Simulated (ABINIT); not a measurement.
## SnSe2 (P-3m1): changed settings of a GW run in ABINIT

What do changed inputs do to GW on SnSe2 (P-3m1)?

Calculated with ABINIT 10.8.3; PBE and many-body steps on it, plane waves.

## 1. Starting point

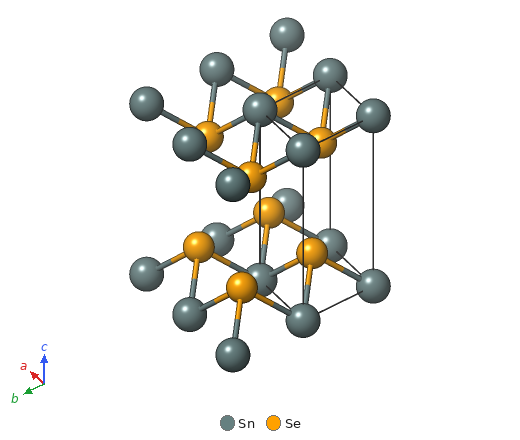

The starting structure, seen from a free direction (tin teal, selenium orange). 2×2×1 cells are drawn. Bonds to atoms that aren't drawn are left out. Some periodic images of atoms are drawn too.

Structure file:

```cif
data_structure
_symmetry_space_group_name_H-M 'P 1'
_symmetry_Int_Tables_number 1
_cell_length_a 3.8110
_cell_length_b 3.8110
_cell_length_c 6.1360
_cell_angle_alpha 90.000
_cell_angle_beta 90.000
_cell_angle_gamma 120.000
_cell_volume 77.18
loop_
_atom_site_label
_atom_site_type_symbol
_atom_site_fract_x
_atom_site_fract_y
_atom_site_fract_z
_atom_site_occupancy
Sn1 Sn 0.00000 0.00000 0.00000 1
Se2 Se 0.33333 0.66667 0.24900 1
Se3 Se 0.66667 0.33333 0.75100 1
```

The cell and positions come from the Crystallography Open Database and are kept as given unless a step says otherwise.

## 2. Screening, 3×3×2 mesh, 108 bands, screening to 108.8 eV

This step: ABINIT 10.8.3; RPA screening on PBE, plane waves, norm-conserving pseudopotentials.

The RPA dielectric matrix is built and inverted for each q.

run.abi reads:

```
acell 3*1.0 Angstrom
rprim 
  3.810999999987 0.000000000003 0.000000000000
  -1.905499999996 3.300422813810 0.000000000000
  0.000000000000 0.000000000000 6.136000000000
ntypat 2
znucl 50 34
natom 3
typat 1 2 2
xred 
  0.000000000000 0.000000000000 0.000000000000
  0.333333333333 0.666666666667 0.249000000000
  0.666666666667 0.333333333333 0.751000000000
pp_dirpath "pseudos"
pseudos "Sn.upf, Se.upf"
ecut 48
ngkpt 3 3 2
nshiftk 1
shiftk 0 0 0
kptopt 1
chksymbreak 0
istwfk *1
occopt 1
irdwfk 1
optdriver 3
nband 108
ecuteps 4
inclvkb 2
awtr 1
symchi 1
indata_prefix "in"
outdata_prefix "out"
tmpdata_prefix "tmp"
```

On the command line:

```
$ OMP_NUM_THREADS=1 mpirun -n 4 abinit run.abi > log
```

The log of the run:

```text
.Version 10.8.3 of ABINIT. v10.8.2 released Aug 2026.

 Symmetries : space group P-3 m 1 (#164); Bravais hP (primitive hexag.)
[... echo of the input left out ...]
== DATASET  1 ==================================================================
-   mpi_nproc: 4, omp_nthreads: 1 (-1 if OMP is not activated)

--- !DatasetInfo
iteration_state: {dtset: 1, }
dimensions: {natom: 3, nkpt: 6, mband: 108, nsppol: 1, nspinor: 1, nspden: 1, mpw: 8305, }
cutoff_energies: {ecut:  48.0, pawecutdg:  -1.0, }
electrons: {nelect:   7.00000000E+01, charge:   0.00000000E+00, occopt:   1.00000000E+00, tsmear:   1.00000000E-02, }

 SCREENING: Calculation of the susceptibility and dielectric matrices

 Based on a program developped by R.W. Godby, V. Olevano, G. Onida, and L. Reining.
 Incorporated in ABINIT by V. Olevano, G.-M. Rignanese, and M. Torrent.
.Using double precision arithmetic ; gwpc =  8

[... cell and pseudopotentials left out ...]
--------------------------------------------------------------------------------

 ==== K-mesh for the wavefunctions ====
 Number of points in the irreducible wedge :     6
[... list of points left out ...]
 Together with 12 symmetry operations and time-reversal symmetry
 yields    18 points in the full Brillouin Zone.

 ==== Q-mesh for the screening function ====
 Number of points in the irreducible wedge :     6
[... list of points left out ...]
 Together with 12 symmetry operations and time-reversal symmetry
 yields    18 points in the full Brillouin Zone.

 setmesh: FFT mesh size selected  =    25x   25x   48
          total number of points  =        30000

 vcoul_init : cutoff-mode = AUXILIARY_FUNCTION
 q-points for optical limit:   1
     1)      0.000010    0.000020    0.000030

- screening: taking advantage of time-reversal symmetry
- Maximum band index for partially occupied states nbvw = 35
- Remaining bands to be divided among processors   nbcw = 73
- Number of bands treated by each node ~18

 Number of electrons calculated from density =   70.0000; Expected =   70.0000
 average of density, n =  0.134403
 r_s =    1.2111
 omega_plasma =   35.3638 [eV]

 calculating chi0 at frequencies [eV] :
  1    0.000000E+00    0.000000E+00
  2    0.000000E+00    3.536384E+01

--------------------------------------------------------------------------------
  q-point number  1        q = ( 0.000000, 0.000000, 0.000000) [r.l.u.]
--------------------------------------------------------------------------------
[... chi0 elements left out ...]
 For q-point:  0.000010 0.000020 0.000030
  dielectric constant =  19.4970
  dielectric constant without local fields =  22.2621

  Average fulfillment of the sum rule on Im[epsilon] for q-point    1 :     31.64  [%]
[... wings left out ...]
  q-point number  2        q = ( 0.333333, 0.000000, 0.000000) [r.l.u.]
--------------------------------------------------------------------------------
[... chi0 elements left out ...]
  Average fulfillment of the sum rule on Im[epsilon] for q-point    2 :     34.48  [%]

 [... 4 further q-points ...]
```

The job ended after 38 s (4 MPI ranks of Arm Neoverse V1, shared host; peak memory 1.1 GiB; 2.6 min of CPU time).

This step gave:

| Item | Value |
| --- | --- |
| ε∞ with local fields, on this mesh, along the program's q direction | 19.50 |
| the same without local fields | 22.26 |
| plasma frequency | 35.36 eV |
| plane waves in the screening matrix | 197 |

Local fields lower ε∞ by 12 %. On a Γ-centred mesh this coarse the value itself is usually too large, while a short band sum pulls it down.

## 3. Base

The self-energy is evaluated for the states that the input lists, and the levels follow from it, in one-shot runs by the linearised quasiparticle equation.

This step: G0W0 on PBE, plane waves, norm-conserving pseudopotentials.

Changes to run.abi since step 2:

```diff
@@ -24,8 +24,15 @@
 irdwfk 1
-optdriver 3
+optdriver 4
 nband 108
+gwcalctyp 0
+ecutsigx 48
+symsigma 1
+nkptgw 1
+kptgw 
+  0.0000000000 0.0000000000 0.0000000000
+bdgw 
+  33 37
 ecuteps 4
-inclvkb 2
-awtr 1
-symchi 1
+irdscr 1
+ppmodel 1
 indata_prefix "in"
```

The log of the run:

```text
.Version 10.8.3 of ABINIT. v10.8.2 released Aug 2026.

 Symmetries : space group P-3 m 1 (#164); Bravais hP (primitive hexag.)
[... echo of the input left out ...]
== DATASET  1 ==================================================================
-   mpi_nproc: 4, omp_nthreads: 1 (-1 if OMP is not activated)

--- !DatasetInfo
iteration_state: {dtset: 1, }
dimensions: {natom: 3, nkpt: 6, mband: 108, nsppol: 1, nspinor: 1, nspden: 1, mpw: 8305, }
cutoff_energies: {ecut:  48.0, pawecutdg:  -1.0, }
electrons: {nelect:   7.00000000E+01, charge:   0.00000000E+00, occopt:   1.00000000E+00, tsmear:   1.00000000E-02, }

 SIGMA: Calculation of the GW corrections

 Based on a program developped by R.W. Godby, V. Olevano, G. Onida, and L. Reining.
 Incorporated in ABINIT by V. Olevano, G.-M. Rignanese, and M. Torrent.
.Using double precision arithmetic ; gwpc =  8

[... cell and pseudopotentials left out ...]
--------------------------------------------------------------------------------

 ==== K-mesh for the wavefunctions ====
 Number of points in the irreducible wedge :     6
[... list of points left out ...]
 Together with 12 symmetry operations and time-reversal symmetry
 yields    18 points in the full Brillouin Zone.

 ==== Q-mesh for screening function ====
 Number of points in the irreducible wedge :     6
[... list of points left out ...]
 Together with 12 symmetry operations and time-reversal symmetry
 yields    18 points in the full Brillouin Zone.

 vcoul_init : cutoff-mode = AUXILIARY_FUNCTION
 q-points for optical limit:   1
     1)      0.000010    0.000020    0.000030
 setmesh: FFT mesh size selected  =    40x   40x   75
          total number of points  =       120000

 Number of electrons calculated from density =   70.0000; Expected =   70.0000
 average of density, n =  0.134403
 r_s =    1.2111
 omega_plasma =   35.3638 [eV]

 === KS Band Gaps ===
  >>>> For spin  1
   Minimum direct gap =   1.0998 [eV], located at k-point      :   0.0000  0.0000  0.0000
   Fundamental gap    =   1.0998 [eV], Top of valence bands at :   0.0000  0.0000  0.0000
                                       Bottom of conduction at :   0.0000  0.0000  0.0000
 SIGMA fundamental parameters:
 PLASMON POLE MODEL  1
 number of plane-waves for SigmaX                 8305
 number of plane-waves for SigmaC and W            197
 number of plane-waves for wavefunctions          8305
 number of bands                                   108
 number of independent spin polarizations            1
 number of spinorial components                      1
 number of k-points in IBZ                           6
 number of q-points in IBZ                           6
 number of symmetry operations                      12
 number of k-points in BZ                           18
 number of q-points in BZ                           18
 number of frequencies for dSigma/dE                 9
 frequency step for dSigma/dE [eV]                0.25
 number of omega for Sigma on real axis              0
 max omega for Sigma on real axis  [eV]           0.00
 zcut for avoiding poles [eV]                     0.10

 EPSILON^-1 parameters (SCR file):
 dimension of the eps^-1 matrix on file            197
 dimension of the eps^-1 matrix used               197
 number of plane-waves for wavefunctions          8305
 number of bands                                   108
 number of q-points in IBZ                           6
 number of frequencies                               2
 number of real frequencies                          1
 number of imag frequencies                          1

 matrix elements of self-energy operator (all in [eV])

 Perturbative Calculation

--- !SelfEnergy_ee
iteration_state: {dtset: 1, }
kpoint     : [   0.000,    0.000,    0.000, ]
spin       : 1
KS_gap     :    1.100
QP_gap     :    1.667
Delta_QP_KS:    0.567
data: !SigmaeeData |
     Band     E0 <VxcDFT>   SigX SigC(E0)      Z dSigC/dE  Sig(E)    E-E0       E
       33   5.249 -14.622 -16.811   2.200   0.789  -0.268 -14.614   0.008   5.258
       34   5.249 -14.622 -16.811   2.200   0.789  -0.268 -14.614   0.008   5.258
       35   5.637 -14.683 -16.739   2.091   0.791  -0.264 -14.655   0.028   5.665
       36   6.737 -13.871 -10.050  -3.087   0.809  -0.236 -13.277   0.595   7.331
       37   8.603 -11.502  -7.047  -3.940   0.813  -0.230 -11.083   0.419   9.022

== END DATASET(S) ==============================================================
================================================================================

 -outvars: echo values of variables after computation  --------
           etotal      0.0000000000E+00
            nband         108
             nkpt           6
          spgroup         164
 [... the other variables as echoed above ...]

 Calculation completed.
```

The job ended after 6 s (4 MPI ranks; peak memory 0.39 GiB; 24 s of CPU time).

Numbers from this step:

```
G0W0 gap on the points computed              : 1.666 eV
starting gap on the mesh                     : 1.100 eV
k of the valence top                         : 0, 0, 0
k of the conduction bottom                   : 0, 0, 0
Z at the valence top                         : 0.791
Z at the conduction bottom                   : 0.809
least direct G0W0 gap on the computed points : 1.666 eV
```

The gap on the mesh goes from 1.10 eV to 1.67 eV, a correction of +0.57 eV.

## 4. Smaller part of the screening matrix

Changes to run.abi since step 3:

```diff
@@ -34,3 +34,3 @@
   33 37
-ecuteps 4
+ecuteps 2
 irdscr 1
```

The log of the run:

```text
.Version 10.8.3 of ABINIT. v10.8.2 released Aug 2026.

 Symmetries : space group P-3 m 1 (#164); Bravais hP (primitive hexag.)
[... echo of the input left out ...]
== DATASET  1 ==================================================================
-   mpi_nproc: 4, omp_nthreads: 1 (-1 if OMP is not activated)

--- !DatasetInfo
iteration_state: {dtset: 1, }
dimensions: {natom: 3, nkpt: 6, mband: 108, nsppol: 1, nspinor: 1, nspden: 1, mpw: 8305, }
cutoff_energies: {ecut:  48.0, pawecutdg:  -1.0, }
electrons: {nelect:   7.00000000E+01, charge:   0.00000000E+00, occopt:   1.00000000E+00, tsmear:   1.00000000E-02, }

 SIGMA: Calculation of the GW corrections

 Based on a program developped by R.W. Godby, V. Olevano, G. Onida, and L. Reining.
 Incorporated in ABINIT by V. Olevano, G.-M. Rignanese, and M. Torrent.
.Using double precision arithmetic ; gwpc =  8

[... cell and pseudopotentials left out ...]
--------------------------------------------------------------------------------

 ==== K-mesh for the wavefunctions ====
 Number of points in the irreducible wedge :     6
[... list of points left out ...]
 Together with 12 symmetry operations and time-reversal symmetry
 yields    18 points in the full Brillouin Zone.

 ==== Q-mesh for screening function ====
 Number of points in the irreducible wedge :     6
[... list of points left out ...]
 Together with 12 symmetry operations and time-reversal symmetry
 yields    18 points in the full Brillouin Zone.

 vcoul_init : cutoff-mode = AUXILIARY_FUNCTION
 q-points for optical limit:   1
     1)      0.000010    0.000020    0.000030
 setmesh: FFT mesh size selected  =    40x   40x   75
          total number of points  =       120000

 Number of electrons calculated from density =   70.0000; Expected =   70.0000
[...]
number of q-points in IBZ                           6
 number of symmetry operations                      12
 number of k-points in BZ                           18
 number of q-points in BZ                           18
 number of frequencies for dSigma/dE                 9
 frequency step for dSigma/dE [eV]                0.25
 number of omega for Sigma on real axis              0
 max omega for Sigma on real axis  [eV]           0.00
 zcut for avoiding poles [eV]                     0.10

 EPSILON^-1 parameters (SCR file):
 dimension of the eps^-1 matrix on file            197
 dimension of the eps^-1 matrix used                67
 number of plane-waves for wavefunctions          8305
 number of bands                                   108
 number of q-points in IBZ                           6
 number of frequencies                               2
 number of real frequencies                          1
 number of imag frequencies                          1

 matrix elements of self-energy operator (all in [eV])

 Perturbative Calculation

--- !SelfEnergy_ee
iteration_state: {dtset: 1, }
kpoint     : [   0.000,    0.000,    0.000, ]
spin       : 1
KS_gap     :    1.100
QP_gap     :    1.550
Delta_QP_KS:    0.450
data: !SigmaeeData |
     Band     E0 <VxcDFT>   SigX SigC(E0)      Z dSigC/dE  Sig(E)    E-E0       E
       33   5.249 -14.622 -16.811   2.296   0.795  -0.258 -14.537   0.085   5.334
       34   5.249 -14.622 -16.811   2.296   0.795  -0.258 -14.537   0.085   5.334
       35   5.637 -14.683 -16.739   2.271   0.797  -0.254 -14.511   0.172   5.809
       36   6.737 -13.871 -10.050  -3.057   0.813  -0.229 -13.250   0.622   7.358
       37   8.603 -11.502  -7.047  -3.953   0.815  -0.227 -11.094   0.409   9.012

== END DATASET(S) ==============================================================
================================================================================

 -outvars: echo values of variables after computation  --------
           etotal      0.0000000000E+00
            nband         108
             nkpt           6
          spgroup         164
 [... the other variables as echoed above ...]

 Calculation completed.
```

Wall time 4.8 s (4 MPI ranks); peak memory 0.43 GiB.

This step gave:

```
G0W0 gap on the points computed              : 1.549 eV
starting gap on the mesh                     : 1.100 eV
k of the valence top                         : 0, 0, 0
k of the conduction bottom                   : 0, 0, 0
Z at the valence top                         : 0.797
Z at the conduction bottom                   : 0.813
least direct G0W0 gap on the computed points : 1.549 eV
```

## 5. Exchange cutoff

Changes to run.abi since step 4:

```diff
@@ -27,3 +27,3 @@
 gwcalctyp 0
-ecutsigx 48
+ecutsigx 7.2
 symsigma 1
@@ -34,3 +34,3 @@
   33 37
-ecuteps 2
+ecuteps 4
 irdscr 1
```

The log of the run:

```text
.Version 10.8.3 of ABINIT. v10.8.2 released Aug 2026.

 Symmetries : space group P-3 m 1 (#164); Bravais hP (primitive hexag.)
[... echo of the input left out ...]
== DATASET  1 ==================================================================
-   mpi_nproc: 4, omp_nthreads: 1 (-1 if OMP is not activated)

--- !DatasetInfo
iteration_state: {dtset: 1, }
dimensions: {natom: 3, nkpt: 6, mband: 108, nsppol: 1, nspinor: 1, nspden: 1, mpw: 8305, }
cutoff_energies: {ecut:  48.0, pawecutdg:  -1.0, }
electrons: {nelect:   7.00000000E+01, charge:   0.00000000E+00, occopt:   1.00000000E+00, tsmear:   1.00000000E-02, }

 SIGMA: Calculation of the GW corrections

 Based on a program developped by R.W. Godby, V. Olevano, G. Onida, and L. Reining.
 Incorporated in ABINIT by V. Olevano, G.-M. Rignanese, and M. Torrent.
.Using double precision arithmetic ; gwpc =  8

[... cell and pseudopotentials left out ...]
--------------------------------------------------------------------------------

 ==== K-mesh for the wavefunctions ====
 Number of points in the irreducible wedge :     6
[... list of points left out ...]
 Together with 12 symmetry operations and time-reversal symmetry
 yields    18 points in the full Brillouin Zone.

 ==== Q-mesh for screening function ====
 Number of points in the irreducible wedge :     6
[... list of points left out ...]
 Together with 12 symmetry operations and time-reversal symmetry
 yields    18 points in the full Brillouin Zone.

 vcoul_init : cutoff-mode = AUXILIARY_FUNCTION
 q-points for optical limit:   1
     1)      0.000010    0.000020    0.000030
 setmesh: FFT mesh size selected  =    27x   27x   54
          total number of points  =        39366

 Number of electrons calculated from density =   70.0000; Expected =   70.0000
[...]
number of q-points in IBZ                           6
 number of symmetry operations                      12
 number of k-points in BZ                           18
 number of q-points in BZ                           18
 number of frequencies for dSigma/dE                 9
 frequency step for dSigma/dE [eV]                0.25
 number of omega for Sigma on real axis              0
 max omega for Sigma on real axis  [eV]           0.00
 zcut for avoiding poles [eV]                     0.10

 EPSILON^-1 parameters (SCR file):
 dimension of the eps^-1 matrix on file            197
 dimension of the eps^-1 matrix used               197
 number of plane-waves for wavefunctions          8305
 number of bands                                   108
 number of q-points in IBZ                           6
 number of frequencies                               2
 number of real frequencies                          1
 number of imag frequencies                          1

 matrix elements of self-energy operator (all in [eV])

 Perturbative Calculation

--- !SelfEnergy_ee
iteration_state: {dtset: 1, }
kpoint     : [   0.000,    0.000,    0.000, ]
spin       : 1
KS_gap     :    1.100
QP_gap     :    1.795
Delta_QP_KS:    0.695
data: !SigmaeeData |
     Band     E0 <VxcDFT>   SigX SigC(E0)      Z dSigC/dE  Sig(E)    E-E0       E
       33   5.249 -14.622 -15.601   2.200   0.789  -0.268 -13.660   0.962   6.212
       34   5.249 -14.622 -15.601   2.200   0.789  -0.268 -13.660   0.962   6.212
       35   5.637 -14.683 -15.543   2.091   0.791  -0.264 -13.710   0.973   6.610
       36   6.737 -13.871  -8.722  -3.087   0.809  -0.236 -12.202   1.669   8.405
       37   8.603 -11.502  -6.261  -3.940   0.813  -0.230 -10.444   1.058   9.661

== END DATASET(S) ==============================================================
================================================================================

 -outvars: echo values of variables after computation  --------
           etotal      0.0000000000E+00
            nband         108
             nkpt           6
          spgroup         164
 [... the other variables as echoed above ...]

 Calculation completed.
```

It took 5.6 s on 4 MPI ranks; peak memory 0.44 GiB; 22 s of CPU time.

Numbers from this step:

| Item | Value |
| --- | --- |
| G0W0 gap on the points computed | 1.795 eV |
| starting gap on the mesh | 1.100 eV |
| k of the valence top | 0, 0, 0 |
| k of the conduction bottom | 0, 0, 0 |
| Z at the valence top | 0.791 |
| Z at the conduction bottom | 0.809 |
| least direct G0W0 gap on the computed points | 1.795 eV |

[end of part 1 of 2]

[Paths, hosts, dates, memory and timing lines, banners, echoed tables and standing remarks are left out of the program output.]

[Logs are printed without paths, hosts, clocks, repeated set-up lines and the standing remarks that a program may print on its own settings, such as how far it seeks lower states.]

[Runs of the session that timed out or met a known fault of the program may be left out.]

[Hosts, paths, dates, database ids (printed as entryN), source tags and the programs' standing remarks are cut or masked in the printed files.]

[G0W0 gaps are taken among the corrected bands and points alone; a level outside them can change the order at an edge.]

[Where the unnamed code stands beside ABINIT at settings called matched, ABINIT's density can come from a denser mesh and the files from another edition; pairs whose starting gaps differed by over 0.03 eV were left out, so agreement reads better than it is.]
